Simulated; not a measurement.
# Collinear magnetic orders of GdIn5Rh

Does GdIn5Rh prefer parallel or opposed moments?

Main program and level: unnamed code; PBEsol with U = 6 eV on Gd f; plane-wave spin-polarised DFT, collinear, default PAW files, self-consistent single point.

### Step 1. The structure

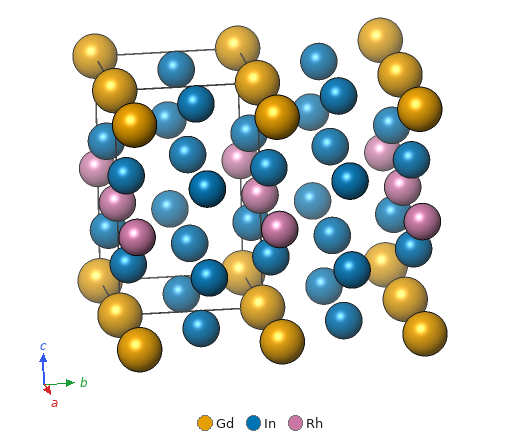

Start, viewed slightly off an axis; gadolinium orange, indium blue, rhodium pink. 2×2×1 cells are drawn. Some periodic images of atoms are drawn too.

As a file:

```cif
data_structure
_symmetry_space_group_name_H-M 'P4/mmm'
_symmetry_Int_Tables_number 123
_cell_length_a 4.6459
_cell_length_b 4.6459
_cell_length_c 7.4723
_cell_angle_alpha 90.000
_cell_angle_beta 90.000
_cell_angle_gamma 90.000
_cell_volume 161.28
loop_
_atom_site_label
_atom_site_type_symbol
_atom_site_symmetry_multiplicity
_atom_site_Wyckoff_symbol
_atom_site_fract_x
_atom_site_fract_y
_atom_site_fract_z
_atom_site_occupancy
Gd1 Gd 1 a 0.00000 0.00000 0.00000 1
In1 In 4 i 0.00000 0.50000 0.30213 1
In2 In 1 c 0.50000 0.50000 0.00000 1
Rh1 Rh 1 b 0.00000 0.00000 0.50000 1
```

### Step 2. Run 1 (ferro +)

The first start has every moment pointing the same way.

File input.yaml:

```yaml
crystal:
  lattice:
    - [4.64585129, 0.0, 0.0]
    - [0.0, 4.64585129, 0.0]
    - [0.0, 0.0, 7.47232489]
  atoms:
    - { symbol: Gd, position: [0.0, 0.0, 0.0], spin: 7.0 }
    - { symbol: In, position: [0.0, 0.5, 0.30212564] }
    - { symbol: In, position: [0.0, 0.5, 0.69787436] }
    - { symbol: In, position: [0.5, 0.0, 0.30212564] }
    - { symbol: In, position: [0.5, 0.0, 0.69787436] }
    - { symbol: In, position: [0.5, 0.5, 0.0] }
    - { symbol: Rh, position: [0.0, 0.0, 0.5] }
magnetization:
  spin_polarized: true
kpoints:
  mp_grid: { grid: [8, 8, 6] }
hamiltonian:
  xc: pbesol
  hubbard: { sites: [{ species: Gd, l: f, u_eff: 6.0 }] }
scf:
  occupations: { method: fermi_dirac, width: 0.15 }
  lower_state_search: "off"
checkpoint:
  write: ground.run
  compress: false
  write_wavefunctions: false
  write_every: 100000
output:
  write_density: true
  write_potential: true
  elf: true
  volumetric_format: npy
```

The run is started by

```console
$ dft run input.yaml --threads 8 --pin off --max-ram 15360MiB --backend cpu --events-out ev --progress --plain --runs-dir out
```

Numbers of over 12 decimals in the logs are rounded to 6 here.

What it wrote:

```text
Gd: projections on atomic orbitals take those of the free atom [Kr 4d10] 4f7 5s2 5p6 5d1 6s2, of charge +0.00 (hamiltonian.pseudopotentials.projection_atoms); the dataset's partial waves leave at most 2.5e-4 of an orbital's norm unspanned inside its sphere
In: projections on atomic orbitals take those of the free atom [Kr] 4d10 5s2 5p1, of charge +0.00 (hamiltonian.pseudopotentials.projection_atoms); the dataset's partial waves leave at most 3.8e-6 of an orbital's norm unspanned inside its sphere
Rh: projections on atomic orbitals take those of the free atom [Ar 3d10] 4s2 4p6 4d8 5s1, of charge +0.00 (hamiltonian.pseudopotentials.projection_atoms); the dataset's partial waves leave at most 8.9e-6 of an orbital's norm unspanned inside its sphere
band count auto-derived: 66, from the close of a first SCF at 65 (N_el = 100.0; filled up to band 50; 65 by the electrons, moments and atoms)
Engine: dft, aarch64-unknown-linux-gnu
Pseudopotentials: kind: paw
Pseudopotential: Gd, paw, valence charge 18, recommended cutoff 420 eV (normal), Gd.paw
Pseudopotential: In, paw, valence charge 13, recommended cutoff 420 eV (normal), In.paw
Pseudopotential: Rh, paw, valence charge 17, recommended cutoff 420 eV (normal), Rh.paw
Functional definition: PBEsol
  exchange = pbesol_x
  correlation = pbesol_c
Crystal: 7 atoms, lattice volume = 161.282 Å³
Basis set: ecut = 420 eV, 3169 PW (Γ)
Bands: 65, of which v1, the nominal top of the filled ones, is band 50 counted from 1 (49 counted from 0)
Symmetry: 16 space group operations
Space group: P4/mmm (ITA 123), of the structure as read, at distance tolerance 5.4e-5 Å
Magnetic group: BNS 123.339 (UNI 999), of the structure as read, at distance tolerance 5.4e-5 Å
k-points: 60 of 384
Non-local potential: Gd, projectors of the file, l = 0: 3, l = 1: 2, l = 2: 2, l = 3: 3
Non-local potential: In, projectors of the file, l = 0: 2, l = 1: 2, l = 2: 2, l = 3: 2
Non-local potential: Rh, projectors of the file, l = 0: 3, l = 1: 2, l = 2: 2, l = 3: 1
PAW form: soft (Blöchl's): semilocal exchange-correlation on the pseudo side does not see the compensation charge
PAW frozen core: Gd, regenerated for the run's functional, and the local potential with it (the file was generated under x = pbe(κ = 0.804, μ = 0.219515), c = pbe(β = 0.066725))
PAW frozen core: In, regenerated for the run's functional, and the local potential with it (the file was generated under x = pbe(κ = 0.804, μ = 0.219515), c = pbe(β = 0.066725))
PAW frozen core: Rh, regenerated for the run's functional, and the local potential with it (the file was generated under x = pbe(κ = 0.804, μ = 0.219515), c = pbe(β = 0.066725))
PAW one-centre angular grid: Gd, 590 points (default); XC on 64 Gauss nodes
PAW one-centre angular grid: In, 590 points (default); XC on 64 Gauss nodes
PAW one-centre angular grid: Rh, 590 points (default); XC on 64 Gauss nodes
Initial density: superposition of atomic densities (chi_scale 0.1, normalization cell, long waves kept (reshape's long-wave potential 0.13 eV rms))
Starting moments: Σ|m| = 7 μB on 1 of 7 sites
Initial wavefunctions: pseudopotential atomic-orbital guess
Functional: x = pbesol(κ = 0.804, μ = 0.123457), c = pbesol(β = 0.046)
SCF iter   1: F=—  HF=-43220.241900 eV  |F-HF|=—  |Δ(HF+E_count)|=         —  Δρ=3.70e-1 (↑1.79e-1 ↓3.70e-1)  dr2=1.02e3  dr2_m=2.06e1  M=1.444 μB ∫|m|=1.940 μB  β_m=0.30  ethr=3.10e-3  ⟨swp⟩=7.3  Hψ=29706  notcnv=0
preconditioner: auto → Kerker (q_TF=auto, 2.519 Å⁻¹)  [metal: Δε(μ)=0.010 eV  Ē_g=13.367 eV  σ=0.150 eV  W_gap=0.02  n_scr=36 (ndim 8)  ℏωp=27.7 eV  f_vac=0.000  D(μ)=4.96/eV (n_scr^D=36)]
spin=Collinear: Kerker preconditioning applied to the charge; magnetization (m = ρ↑ − ρ↓) channel mixes plain (no charge-response kernel on spin).
SCF iter   2: F=—  HF=-43296.966087 eV  |F-HF|=—  |Δ(HF+E_count)|=    7.67e1  Δρ=4.00e-1 (↑4.00e-1 ↓2.30e-1)  dr2=7.26e2  dr2_m=1.26e1  M=0.577 μB ∫|m|=0.658 μB  β_m=0.30  ethr=3.10e-3  ⟨swp⟩=11.2  Hψ=30474  notcnv=1  defer=171
SCF iter   3: F=—  HF=-43195.252488 eV  |F-HF|=—  |Δ(HF+E_count)|=    1.02e2  Δρ=2.06e-1 (↑1.13e-1 ↓2.06e-1)  dr2=2.17e1  dr2_m=3.61e1  M=6.852 μB ∫|m|=7.045 μB  β_m=1.00  ethr=3.10e-3  ⟨swp⟩=5.1  Hψ=25507  notcnv=1  defer=172
SCF iter   4: F=—  HF=-43186.000737 eV  |F-HF|=—  |Δ(HF+E_count)|=    9.25e0  Δρ=5.00e-2 (↑1.84e-2 ↓5.00e-2)  dr2=5.16e0  dr2_m=1.31e0  M=7.192 μB ∫|m|=7.524 μB  β_m=1.00  ethr=3.10e-3  ⟨swp⟩=4.6  Hψ=23023  notcnv=0  defer=49
SCF iter   5: F=—  HF=-43190.962313 eV  |F-HF|=—  |Δ(HF+E_count)|=    4.96e0  Δρ=9.74e-2 (↑2.29e-2 ↓9.74e-2)  dr2=3.20e1  dr2_m=2.95e0  M=5.656 μB ∫|m|=6.012 μB  β_m=0.30  ethr=3.10e-3  ⟨swp⟩=3.7  Hψ=19082  notcnv=0  defer=44
Mixer restart at iter 5: flushing history
spin-set hold released at iteration 5 (site moments contracting): the magnetisation degrees of freedom join the quasi-Newton model from the next iteration; the mixer history was flushed
SCF iter   6: F=—  HF=-43194.830230 eV  |F-HF|=—  |Δ(HF+E_count)|=    3.87e0  Δρ=3.37e-2 (↑1.92e-2 ↓3.37e-2)  dr2=4.93e0  dr2_m=9.61e-2  M=7.058 μB ∫|m|=7.309 μB  β_m=0.30  ethr=3.10e-3  ⟨swp⟩=5.1  Hψ=20238  notcnv=0  defer=38
SCF iter   7: F=—  HF=-43195.094691 eV  |F-HF|=—  |Δ(HF+E_count)|=   2.64e-1  Δρ=2.38e-2 (↑4.59e-3 ↓2.38e-2)  dr2=1.39e0  dr2_m=1.82e-1  M=7.100 μB ∫|m|=7.362 μB  β_m=0.20  ethr=3.10e-3  ⟨swp⟩=3.9  Hψ=18273  notcnv=0  defer=100
SCF iter   8: F=—  HF=-43196.075910 eV  |F-HF|=—  |Δ(HF+E_count)|=   9.81e-1  Δρ=9.53e-3 (↑3.60e-3 ↓9.53e-3)  dr2=4.80e-1  dr2_m=2.26e-2  M=7.114 μB ∫|m|=7.384 μB  β_m=0.54  ethr=1.39e-3  ⟨swp⟩=3.2  Hψ=15391  notcnv=0  defer=88
SCF iter   9: F=—  HF=-43197.054377 eV  |F-HF|=—  |Δ(HF+E_count)|=   9.78e-1  Δρ=1.54e-2 (↑4.47e-3 ↓1.54e-2)  dr2=4.63e-1  dr2_m=1.39e-1  M=7.136 μB ∫|m|=7.410 μB  β_m=0.80  ethr=4.80e-4  ⟨swp⟩=3.4  Hψ=17191  notcnv=0  defer=88
[...]
SCF iter  11: F=—  HF=-43197.053078 eV  |F-HF|=—  |Δ(HF+E_count)|=   3.29e-3  Δρ=9.72e-3 (↑8.78e-4 ↓9.72e-3)  dr2=2.26e-1  dr2_m=3.60e-2  M=7.130 μB ∫|m|=7.397 μB  β_m=0.75  ethr=4.46e-4  ⟨swp⟩=1.3  Hψ=7926  notcnv=0  defer=50
SCF iter  12: F=—  HF=-43197.016983 eV  |F-HF|=—  |Δ(HF+E_count)|=   3.61e-2  Δρ=4.05e-3 (↑9.74e-4 ↓4.05e-3)  dr2=5.77e-2  dr2_m=4.09e-3  M=7.124 μB ∫|m|=7.382 μB  β_m=0.67  ethr=2.26e-4  ⟨swp⟩=2.7  Hψ=12184  notcnv=0  defer=15
SCF iter  13: F=—  HF=-43197.002232 eV  |F-HF|=—  |Δ(HF+E_count)|=   1.48e-2  Δρ=5.38e-4 (↑1.93e-4 ↓5.38e-4)  dr2=9.96e-4  dr2_m=1.11e-4  M=7.119 μB ∫|m|=7.368 μB  β_m=0.83  ethr=5.77e-5  ⟨swp⟩=2.4  Hψ=14741  notcnv=0  defer=5
SCF iter  14: F=—  HF=-43197.002044 eV  |F-HF|=—  |Δ(HF+E_count)|=   1.88e-4  Δρ=1.12e-4 (↑1.12e-4 ↓8.28e-5)  dr2=9.29e-5  dr2_m=1.57e-6  M=7.118 μB ∫|m|=7.365 μB  β_m=0.92  ethr=9.96e-7  ⟨swp⟩=2.0  Hψ=13482  notcnv=0  defer=5
SCF iter  15: F=—  HF=-43197.002054 eV  |F-HF|=—  |Δ(HF+E_count)|=   1.03e-5  Δρ=2.66e-5 (↑2.66e-5 ↓2.63e-5)  dr2=1.24e-5  dr2_m=6.68e-8  M=7.118 μB ∫|m|=7.365 μB  β_m=0.96  ethr=9.29e-8  ⟨swp⟩=2.0  Hψ=12062  notcnv=0  defer=5
SCF iter  16: F=—  HF=-43197.002057 eV  |F-HF|=—  |Δ(HF+E_count)|=   2.28e-6  Δρ=1.73e-5 (↑1.73e-5 ↓1.52e-5)  dr2=3.80e-6  dr2_m=8.55e-9  M=7.118 μB ∫|m|=7.365 μB  β_m=0.89  ethr=1.24e-8  ⟨swp⟩=2.0  Hψ=13298  notcnv=0  defer=5
SCF iter  17: F=-43197.002056 eV  HF=-43197.002056 eV  |F-HF|=3.22e-8  |Δ(HF+E_count)|=   2.61e-7  Δρ=3.33e-6 (↑3.33e-6 ↓2.97e-6)  dr2=9.37e-8  dr2_m=4.04e-10  M=7.118 μB ∫|m|=7.365 μB  ethr=1.00e-10  ⟨swp⟩=5.9  Hψ=35681  notcnv=0
SCF 1, on 65 bands, converged in 17 iterations: F = -43197.002056 eV; the run's SCF on all bands comes behind
  greatest PAW one-centre occupation: 1.000 electrons in one spin orbital (limit 2), on the Rh atom at site 6 (counted from 0), in its partial waves of l = 0
The result of the SCF on 65 bands, without forces or a stress, told ahead of the SCF on all bands, whose result is the run's:
SCF converged after 17 iterations
Magnetization: 7.1181 μB (53.5590 up, 46.4410 down)
Absolute magnetization: 7.3627 μB (∫|ρ↑−ρ↓|, with the PAW one-centre terms)
Spin contamination: 0.1536 ħ² per cell (⟨S²⟩ above its minimum at these occupations)
Per-site moments (μB) at R_I (Å): [(7.126840, 1.336185), (-0.00820204, 1.135851), (-0.00820204, 1.135851), (-0.00820204, 1.135851), (-0.00820204, 1.135851), (-0.015171, 1.336185), (-0.023264, 1.135851)]
Free energy (F): -43197.002056 eV
Harris-Foulkes:  -43197.002056 eV  (|F-HF|=3.22e-8)
Internal energy: -43196.817835 eV  (E = F + TS)
E sigma→0 (E₀):  -43196.909946 eV
Entropy (-TS):   -0.184221 eV (-26.317 meV/atom)
Fermi energy:    12.805082 eV
--- Per-component energies (eV) ---
  E_band       = -245.924267
  E_kinetic    = 2199.797296
  E_local      = -9589.460976  (includes V_loc(G=0)·N_el)
  E_nonlocal   = 2484.202492
  E_hartree    = 3800.704697
  E_xc         = -1524.792956
  E_vxc        = -1036.451263  (∫ρ·V_xc dr)
  E_hubbard    = 0.068852  (on-site DFT+U / exact-exchange correction)
  E_vhub       = -20.905747  (the Hubbard potential's part of the band-sum identity)
  E_paw        = -30286.048325  (= ΣΔE_a)
  E_vpaw       = -1884.510096  (= ΣTr[D̂ρ^β])
  E_aug_tail   = 0.000951  (compensation charges beyond the density's cutoff)
  E_ewald      = -10283.406748
  E_core_change = 2.116883  (= ΣΔE_core)
  E_smearing   = -0.184221  (= −TS)
  E_closure    = 0.000000  (closes the sum)
  Σ components = -43197.002056   (vs F -43197.002056, Δ=0.00e0)
--- Band table (eV; the first three rows and the last of 120) ---
  k-point 0 ↑: bands = [... 46 lower, 10.2712, 10.8387, 10.8880, 11.1039, 11.1039, 12.1152, 13.2374, 13.2374, ... 11 higher]
  k-point 1 ↑: bands = [... 46 lower, 10.2540, 10.6241, 10.8880, 11.0851, 11.0851, 12.4011, 13.0796, 13.1322, ... 11 higher]
  k-point 2 ↑: bands = [... 46 lower, 10.0907, 10.3211, 10.8881, 11.0395, 11.0395, 12.0867, 12.8350, 12.9737, ... 11 higher]
  k-point 59 ↓: bands = [... 46 lower, 12.0643, 12.0643, 13.5735, 15.0440, 15.0440, 15.5766, 15.5769, 15.6506, ... 11 higher]
Bands: 66, of which v1, the nominal top of the filled ones, is band 50 counted from 1 (49 counted from 0)
Initial density: handed on by an earlier stage of this run
Starting moments: Σ|m| = 7 μB on 1 of 7 sites; this step starts from the density that it was given
iter 1 solved again at ethr=5.13e-8 eV; its pass at ethr=3.10e-3 eV (dr2=5.13e-5 eV) is discarded
SCF iter   1: F=—  HF=-43197.002056 eV  |F-HF|=—  |Δ(HF+E_count)|=         —  Δρ=3.29e-6 (↑3.29e-6 ↓2.95e-6)  dr2=9.27e-8  dr2_m=3.94e-10  M=7.118 μB ∫|m|=7.365 μB  β_m=0.30  ethr=5.13e-8  ⟨swp⟩=3.4  Hψ=53283  notcnv=0
preconditioner: auto → Kerker (q_TF=auto, 2.519 Å⁻¹)  [metal: Δε(μ)=0.010 eV  Ē_g=14.354 eV  σ=0.150 eV  W_gap=0.02  n_scr=36 (ndim 8)  ℏωp=27.7 eV  f_vac=0.011  D(μ)=2.43/eV (n_scr^D=14)]
spin=Collinear: Kerker preconditioning applied to the charge; magnetization (m = ρ↑ − ρ↓) channel mixes plain (no charge-response kernel on spin).
SCF iter   2: F=-43197.002056 eV  HF=-43197.002056 eV  |F-HF|=7.20e-9  |Δ(HF+E_count)|=   7.20e-9  Δρ=2.38e-6 (↑2.38e-6 ↓2.07e-6)  dr2=5.20e-8  dr2_m=2.14e-10  M=7.118 μB ∫|m|=7.365 μB  ethr=9.27e-11  ⟨swp⟩=7.4  Hψ=27022  notcnv=0
SCF 2 converged in 2 iterations: F = -43197.002056 eV  dr2 = 5.20e-8
SCF converged after 19 iterations (17 of them on 65 bands)
Magnetization: 7.1181 μB (53.5590 up, 46.4410 down)
Absolute magnetization: 7.3627 μB (∫|ρ↑−ρ↓|, with the PAW one-centre terms)
Spin contamination: 0.1536 ħ² per cell (⟨S²⟩ above its minimum at these occupations)
Per-site moments (μB) at R_I (Å): [(7.126843, 1.336185), (-0.00820212, 1.135851), (-0.00820212, 1.135851), (-0.00820212, 1.135851), (-0.00820212, 1.135851), (-0.015171, 1.336185), (-0.023265, 1.135851)]
Free energy (F): -43197.002056 eV
Harris-Foulkes:  -43197.002056 eV  (|F-HF|=7.20e-9)
Internal energy: -43196.817834 eV  (E = F + TS)
E sigma→0 (E₀):  -43196.909945 eV
Entropy (-TS):   -0.184222 eV (-26.317 meV/atom)
Fermi energy:    12.805091 eV
--- Per-component energies (eV) ---
  E_band       = -245.924520
  E_kinetic    = 2199.796302
  E_local      = -9589.454372  (includes V_loc(G=0)·N_el)
  E_nonlocal   = 2484.200688
  E_hartree    = 3800.699765
  E_xc         = -1524.792967
  E_vxc        = -1036.451257  (∫ρ·V_xc dr)
  E_hubbard    = 0.068854  (on-site DFT+U / exact-exchange correction)
  E_vhub       = -20.905736  (the Hubbard potential's part of the band-sum identity)
  E_paw        = -30286.047190  (= ΣΔE_a)
  E_vpaw       = -1884.509560  (= ΣTr[D̂ρ^β])
  E_aug_tail   = 0.000951  (compensation charges beyond the density's cutoff)
  E_ewald      = -10283.406748
  E_core_change = 2.116883  (= ΣΔE_core)
  E_smearing   = -0.184222  (= −TS)
  E_closure    = 0.000000  (closes the sum)
  Σ components = -43197.002056   (vs F -43197.002056, Δ=0.00e0)
--- Band table (eV; the first three rows and the last of 120) ---
  k-point 0 ↑: bands = [... 46 lower, 10.2713, 10.8387, 10.8881, 11.1039, 11.1039, 12.1152, 13.2374, 13.2374, ... 12 higher]
  k-point 1 ↑: bands = [... 46 lower, 10.2540, 10.6241, 10.8881, 11.0851, 11.0851, 12.4011, 13.0796, 13.1322, ... 12 higher]
  k-point 2 ↑: bands = [... 46 lower, 10.0907, 10.3211, 10.8881, 11.0395, 11.0395, 12.0868, 12.8350, 12.9737, ... 12 higher]
  k-point 59 ↓: bands = [... 46 lower, 12.0643, 12.0643, 13.5735, 15.0440, 15.0440, 15.5767, 15.5768, 15.6505, ... 12 higher]
Occupation matrices written to <dir>
```

It took 26 s on 8 threads of Arm Neoverse V2, shared host; peak memory 1.6 GiB.

Site moment by atom:

```csv
atom,site moment (μB)
Gd1,7.13
In2,-0.01
In3,-0.01
In4,-0.01
In5,-0.01
In6,-0.02
Rh7,-0.02
```

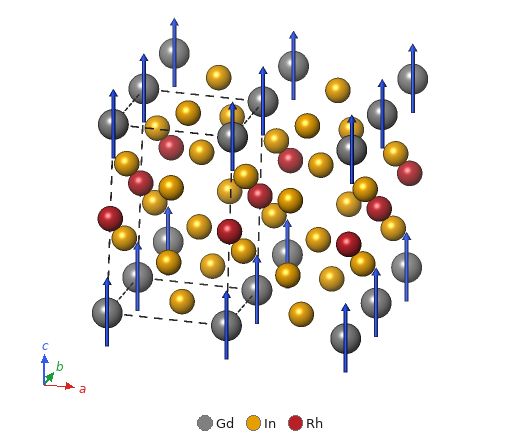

Site moment as arrows, the longest 7.13 μB. Up and down stand for the sign. Arrows give size and sign along the axis of quantisation, drawn up and down the page. 2×2×1 cells are drawn. Some periodic images of atoms are drawn too.

The run ends ferromagnetic, with moments up to 7.13 μB.

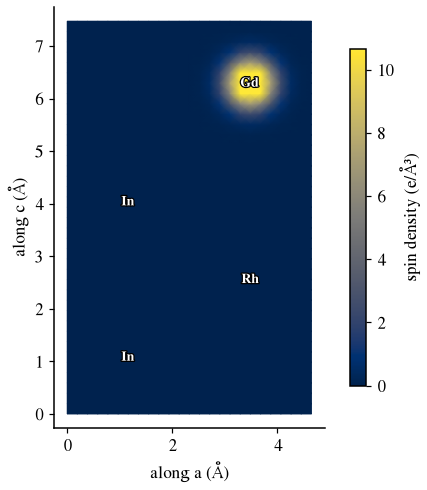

Spin density in the ac plane at fractional y = 0.000, with atoms of Gd and In and Rh within 0.2 Å of it. The map starts off the cell's origin, so that atoms lie inside it.

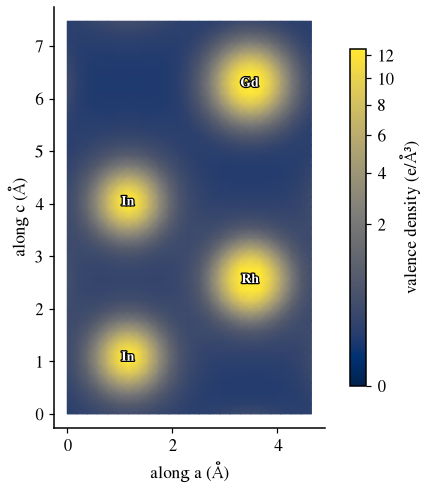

Valence density in the ac plane at fractional y = 0.000, with atoms of Gd and In and Rh within 0.2 Å of it. It is the smooth field of the valence electrons, not physical close to the nuclei. The map starts off the cell's origin, so that atoms lie inside it. The colour scale is stretched toward low values.

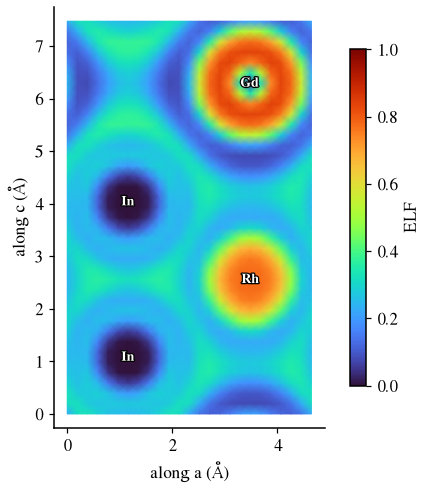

ELF in the ac plane at fractional y = 0.000, with atoms of Gd and In and Rh within 0.2 Å of it. It is the smooth field of the valence electrons, not physical close to the nuclei. The map starts off the cell's origin, so that atoms lie inside it.

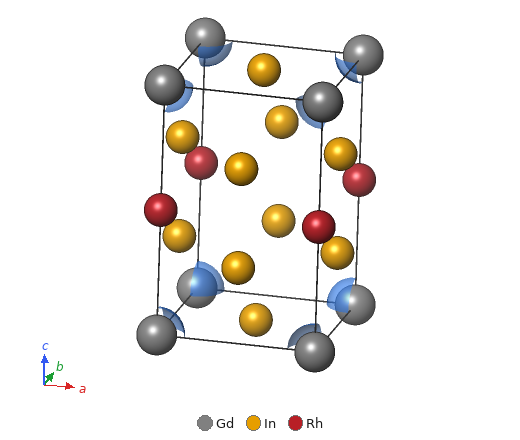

Surface of ELF = 0.76.

(Part 1 of 2 ends here.)

[Logs and program files are shortened in this print: banners, set-up blocks, solver, clock and traceback lines can be left out without a mark of their own.]

[Logs are printed without paths, hosts, clocks, repeated set-up lines and the standing remarks that a program may print on its own settings, such as how far it seeks lower states.]

[Hosts, paths, dates, database ids (printed as entryN), source tags and the programs' standing remarks are cut or masked in the printed files.]

[Where a cell is said to come from a database of computed structures, the database is the Materials Project.]
